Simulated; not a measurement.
**Run report: Hf3N2, single-point calculation**

- system: Hf3N2 (R-3m, 5 atoms in the cell)
- method: DFT PBEsol, scalar-relativistic, plane waves, PAW, no spin polarisation

The structure derives from a Materials Project entry. Figures and captions count atoms from 1; the log counts them from 0 in places.

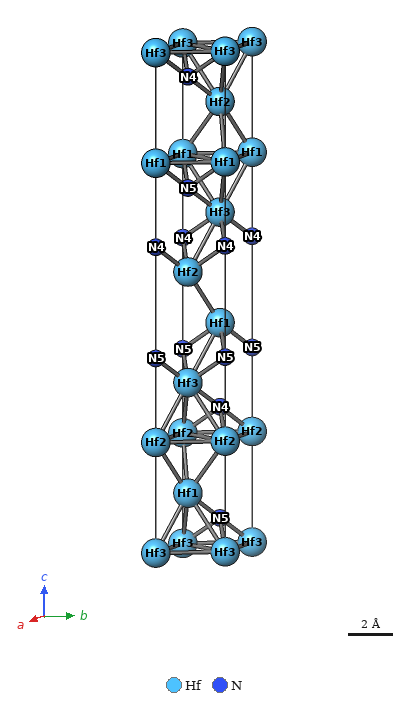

Fig. 1: The input geometry (ball-and-stick view of the cell 3 times as large as that of the calculation, set on its symmetry axes, seen slightly off an axis; atoms are numbered from 1 in the order of the input). An atom can appear more than once, as a periodic image.

Key numbers:

- outcome: converged
- space group (tolerance 0.01 Å): R-3m (166)
- electrons treated: 88
- free energy: −47558.8907 eV
- Fermi energy: 22.030 eV
- gap on the k-point mesh: none (metallic)
- pressure: −0.03 GPa
- largest force (length of the vector): 0.014 eV/Å
- hardware: 1 thread of Intel Xeon @ 2.50GHz (Skylake/Cascade Lake), 189 GiB of memory available, shared host
- wall time: 3.6 min
- peak memory: 1.5 GiB

Notes:

Spin–orbit coupling is left out, which matters for Hf.

Input:
```yaml
crystal:
  lattice:
    - [1.5966746475, 0.9218405376, 7.7081885197]
    - [-1.5966746475, 0.9218405376, 7.7081885197]
    - [0.0, -1.8436810751, 7.7081885197]
  atoms:
    - { symbol: Hf, position: [0.7789751361, 0.7789751361, 0.7789751361] }
    - { symbol: Hf, position: [0.2210248639, 0.2210248639, 0.2210248639] }
    - { symbol: Hf, position: [0.0, 0.0, 0.0] }
    - { symbol: "N", position: [0.6111305275, 0.6111305275, 0.6111305275] }
    - { symbol: "N", position: [0.3888694725, 0.3888694725, 0.3888694725] }
basis:
  ecutwfc: 420
kpoints:
  mp_grid: { grid: [18, 18, 18] }
hamiltonian:
  xc: pbesol
scf:
  occupations: { method: gaussian, width: 0.15 }
output:
  forces: true
  stress: true
  eigenvalues: true
```

Run as:
```bash
dft run input.yaml --threads 1 --pin off --max-ram 2560MiB --backend cpu --events-out ev --progress --plain --runs-dir out
```

Log:
```
basis.fft_grid_basis auto: the FFT boxes are laid along the combinations [[1, 0, -1], [0, 1, -1], [0, 0, 1]] of the cell's own vectors, 3.193, 3.193 and 7.926 Å long. The dense box has 24×24×54 points. Along the cell's own vectors, as sized, it would have 54×54×54, 5.06 times as many. Of the 12 symmetry operations that the crystal satisfies within crystal.symmetry.tolerance (time reversal apart; of a slab, those that keep its plane) the dense box along the cell's own vectors carries 12, and the one as laid loses 8 of those. basis.fft_grid_basis: typed keeps the cell's own vectors: state it where this run's energies or levels are differenced outside the engine with another run's, or held beside a run that keeps those vectors.
Engine: dft, x86_64-unknown-linux-gnu
Pseudopotentials: kind: paw
Pseudopotential: Hf, paw, valence charge 26, recommended cutoff 420 eV (normal), Hf.paw
Pseudopotential: N, paw, valence charge 5, recommended cutoff 420 eV (normal), N.paw
Functional definition: PBEsol
  exchange = pbesol_x
  correlation = pbesol_c
Crystal: 5 atoms, lattice volume = 68.073 Å³
Basis set: ecut = 420 eV, 1321 PW (Γ), FFT grids on a1−a3, a2−a3, a3, exchange–correlation on 48×48×108 points (8 copies of the dense FFT grid, shifted against one another)
Bands: 53, of which v1, the nominal top of the filled ones, is band 44 counted from 1 (43 counted from 0)
Symmetry: 12 space group operations
Space group: R-3m (ITA 166), of the structure as read, at distance tolerance 4.1e-5 Å
k-points: 580 of 5832
Non-local potential: Hf, projectors of the file, l = 0: 3, l = 1: 2, l = 2: 2, l = 3: 3
Non-local potential: N, projectors of the file, l = 0: 2, l = 1: 2, l = 2: 1
PAW form: soft (Blöchl's): semilocal exchange-correlation on the pseudo side does not see the compensation charge
PAW frozen core: Hf, regenerated for the run's functional, and the local potential with it (the file was generated under x = pbe(κ = 0.804, μ = 0.2195149727645171), c = pbe(β = 0.06672455060314922))
PAW frozen core: N, regenerated for the run's functional, and the local potential with it (the file was generated under x = pbe(κ = 0.804, μ = 0.2195149727645171), c = pbe(β = 0.06672455060314922))
PAW one-centre angular grid: Hf, 590 points (default); XC on 64 Gauss nodes
PAW one-centre angular grid: N, 110 points (default); XC on 64 Gauss nodes
Initial density: superposition of atomic densities (neutral atoms: chi_scale 0, normalization atom), corrected by the library's trained network
Initial wavefunctions: pseudopotential atomic-orbital guess
Functional: x = pbesol(κ = 0.804, μ = 0.12345679012345678), c = pbesol(β = 0.046)
SCF iter   1: F=—  HF=-47558.933292 eV  |F-HF|=—  |Δ(HF+E_count)|=         —  Δρ=1.08e-2  dr2=3.50e-1  ethr=1.77e-3  ⟨swp⟩=4.7  Hψ=89953  notcnv=0  defer=15
preconditioner: auto → Kerker (q_TF=auto, 2.848 Å⁻¹)  [metal: Δε(μ)=0.005 eV  Ē_g=17.863 eV  σ=0.150 eV  W_gap=0.02  n_scr=30 (ndim 8)  ℏωp=40.8 eV  f_vac=0.000  D(μ)=1.35/eV (n_scr^D=4)]
SCF iter   2: F=—  HF=-47558.904783 eV  |F-HF|=—  |Δ(HF+E_count)|=   2.85e-2  Δρ=4.91e-3  dr2=1.16e-1  ethr=3.97e-4  ⟨swp⟩=1.0  Hψ=35384  notcnv=0  defer=22
SCF iter   3: F=—  HF=-47558.893586 eV  |F-HF|=—  |Δ(HF+E_count)|=   1.12e-2  Δρ=1.81e-3  dr2=1.65e-2  ethr=1.32e-4  ⟨swp⟩=1.7  Hψ=29366  notcnv=0  defer=22
SCF iter   4: F=—  HF=-47558.891430 eV  |F-HF|=—  |Δ(HF+E_count)|=   2.16e-3  Δρ=1.02e-3  dr2=1.31e-3  ethr=1.87e-5  ⟨swp⟩=2.0  Hψ=46050  notcnv=0  defer=22
SCF iter   5: F=—  HF=-47558.890808 eV  |F-HF|=—  |Δ(HF+E_count)|=   6.22e-4  Δρ=5.85e-4  dr2=3.61e-4  ethr=1.49e-6  ⟨swp⟩=2.0  Hψ=46275  notcnv=0  defer=22
SCF iter   6: F=—  HF=-47558.890698 eV  |F-HF|=—  |Δ(HF+E_count)|=   1.11e-4  Δρ=1.66e-4  dr2=2.40e-5  ethr=4.10e-7  ⟨swp⟩=2.0  Hψ=52259  notcnv=0  defer=22
SCF iter   7: F=—  HF=-47558.890729 eV  |F-HF|=—  |Δ(HF+E_count)|=   3.13e-5  Δρ=7.53e-5  dr2=5.97e-6  ethr=2.72e-8  ⟨swp⟩=2.4  Hψ=56864  notcnv=0  defer=1718
SCF iter   8: F=—  HF=-47558.890729 eV  |F-HF|=—  |Δ(HF+E_count)|=   1.39e-7  Δρ=3.94e-5  dr2=1.52e-6  ethr=6.79e-9  ⟨swp⟩=3.0  Hψ=55861  notcnv=0  defer=1735
SCF iter   9: F=—  HF=-47558.890727 eV  |F-HF|=—  |Δ(HF+E_count)|=   2.12e-6  Δρ=1.97e-5  dr2=3.23e-7  ethr=1.72e-9  ⟨swp⟩=3.0  Hψ=57765  notcnv=0  defer=1736
SCF iter  10: F=-47558.890727 eV  HF=-47558.890727 eV  |F-HF|=5.70e-9  |Δ(HF+E_count)|=   1.34e-7  Δρ=6.31e-6  dr2=1.73e-8  ethr=1.14e-10  ⟨swp⟩=10.3  Hψ=149210  notcnv=0
SCF 1 converged in 10 iterations: F = -47558.890727 eV  dr2 = 1.73e-8
  greatest PAW one-centre occupation: 0.998 electrons in one spin orbital (limit 2), on the Hf atom at site 1 (counted from 0), in its partial waves of l = 0
```

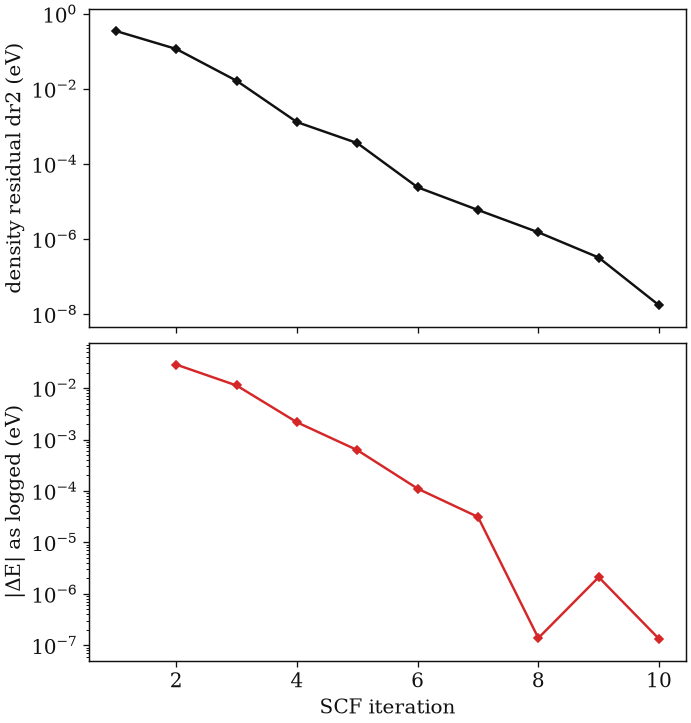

Fig. 2: Convergence of the self-consistent field: density residual dr2 and size of the energy change against the SCF iteration. The residual falls at every step.

```
SCF converged after 10 iterations
Free energy (F): -47558.890727 eV
Harris-Foulkes:  -47558.890727 eV  (|F-HF|=5.70e-9)
Internal energy: -47558.872710 eV  (E = F + TS)
E sigma→0 (E₀):  -47558.881718 eV
Entropy (-TS):   -0.018017 eV (-3.603 meV/atom)
Fermi energy:    22.029797 eV
--- Per-component energies (eV) ---
  E_band       = 387.679534
  E_kinetic    = 1536.914738
  E_local      = -14602.193597  (includes V_loc(G=0)·N_el)
  E_nonlocal   = -3623.726060
  E_hartree    = 6905.641684
  E_xc         = -1015.464833
  E_vxc        = -954.536349  (∫ρ·V_xc dr)
  E_paw        = -20666.998436  (= ΣΔE_a)
  E_vpaw       = 4219.932738  (= ΣTr[D̂ρ^β])
  E_aug_tail   = 0.000183  (compensation charges beyond the density's cutoff)
  E_ewald      = -16096.855861
  E_core_change = 3.809472  (= ΣΔE_core)
  E_smearing   = -0.018017  (= −TS)
  E_closure    = 0.000000  (closes the sum)
  Σ components = -47558.890727   (vs F -47558.890727, Δ=0.00e0)
--- Forces (eV/Å), atoms counted from 1 ---
  atom   1  Hf     0.00000000    -0.00000000    -0.01372575
  atom   2  Hf     0.00000000     0.00000000     0.01372575
  atom   3  Hf     0.00000000    -0.00000000    -0.00000000
  atom   4  N      0.00000000    -0.00000000    -0.00343396
  atom   5  N      0.00000000     0.00000000     0.00343396
  max |Σ_I F_I| component: 9.25e-18 eV/Å
--- Stress (GPa, compression-positive) ---
        0.006021       0.000000       0.000000
        0.000000       0.006021      -0.000000
        0.000000      -0.000000      -0.110304
  P = ⅓ Tr σ = -0.0328 GPa (-0.328 kbar)
--- Band table (eV; the first three rows and the last of 580) ---
  k-point 0: bands = ["-40.3818", "-39.5759", "-39.5400", "-9.4100", "-8.8737", "-8.8737", "-8.6321", "-8.0769", "-8.0151", "-8.0151", "-7.9488", "-7.9488", "5.4745", "6.9286", "9.6869", "9.6869", "9.6896", "9.7384", "9.7439", "9.7439", "9.7698", "10.4764", "10.4867", "10.4867", "10.4943", "10.4943", "10.4945", "10.5061", "10.5161", "10.5323", "10.5323", "10.5429", "10.5429", "10.5722", "10.5741", "14.1179", "16.6822", "16.6822", "16.8843", "18.4391", "18.4391", "19.0450", "22.4558", "22.5538", "22.7777", "22.7777", "23.9303", "23.9303", "24.1685", "24.1685", "24.8585", "25.7800", "26.3538"]
  k-point 1: bands = ["-40.3805", "-39.5745", "-39.5391", "-9.4042", "-8.9029", "-8.8788", "-8.6194", "-8.0877", "-8.0250", "-8.0204", "-7.9697", "-7.9522", "5.5236", "6.9195", "9.6877", "9.6883", "9.6910", "9.7390", "9.7425", "9.7436", "9.7674", "10.4782", "10.4859", "10.4877", "10.4937", "10.4953", "10.4957", "10.5077", "10.5179", "10.5315", "10.5319", "10.5422", "10.5426", "10.5703", "10.5721", "14.2024", "16.4720", "16.7080", "17.1132", "18.0824", "18.3973", "19.2770", "21.9912", "22.6169", "22.8460", "22.9736", "23.7971", "23.8212", "24.4535", "24.4686", "25.0021", "25.6538", "26.3629"]
  k-point 2: bands = ["-40.3769", "-39.5705", "-39.5365", "-9.3875", "-8.9799", "-8.8934", "-8.5893", "-8.1280", "-8.0494", "-8.0356", "-8.0242", "-7.9622", "5.6638", "6.8925", "9.6902", "9.6922", "9.6954", "9.7372", "9.7419", "9.7428", "9.7609", "10.4833", "10.4839", "10.4904", "10.4932", "10.4984", "10.4989", "10.5112", "10.5217", "10.5302", "10.5306", "10.5406", "10.5416", "10.5651", "10.5668", "14.4457", "16.2390", "16.7779", "17.3379", "17.5230", "18.2839", "19.5526", "21.3867", "22.4671", "23.0479", "23.1367", "23.8464", "23.9186", "24.7348", "24.9961", "25.1295", "25.8159", "26.2650"]
  k-point 579: bands = ["-40.3818", "-39.5766", "-39.5393", "-9.4510", "-8.8738", "-8.8738", "-8.4666", "-8.2042", "-8.0137", "-8.0137", "-7.9501", "-7.9501", "5.5533", "6.8314", "9.6869", "9.6869", "9.6875", "9.7313", "9.7439", "9.7439", "9.7698", "10.4700", "10.4823", "10.4898", "10.4898", "10.4917", "10.4917", "10.4932", "10.5344", "10.5344", "10.5400", "10.5400", "10.5475", "10.5722", "10.5741", "14.4129", "16.1639", "16.7258", "16.7258", "18.3409", "18.3409", "20.3663", "21.1478", "22.4680", "22.4680", "23.4804", "23.6496", "24.8384", "24.8384", "25.0204", "25.0204", "25.8357", "25.8357"]
```

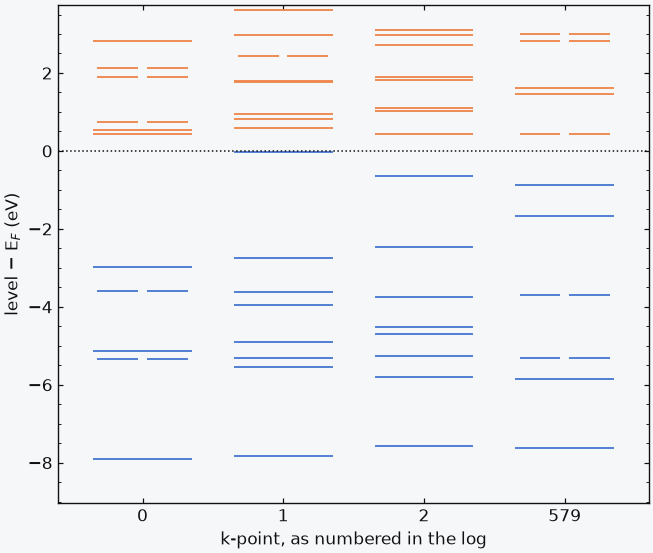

Fig. 3: Kohn–Sham levels near the Fermi level (dotted) at the few k-points that the log prints; levels within 0.02 eV of each other stand side by side. The system is metallic on the full mesh.
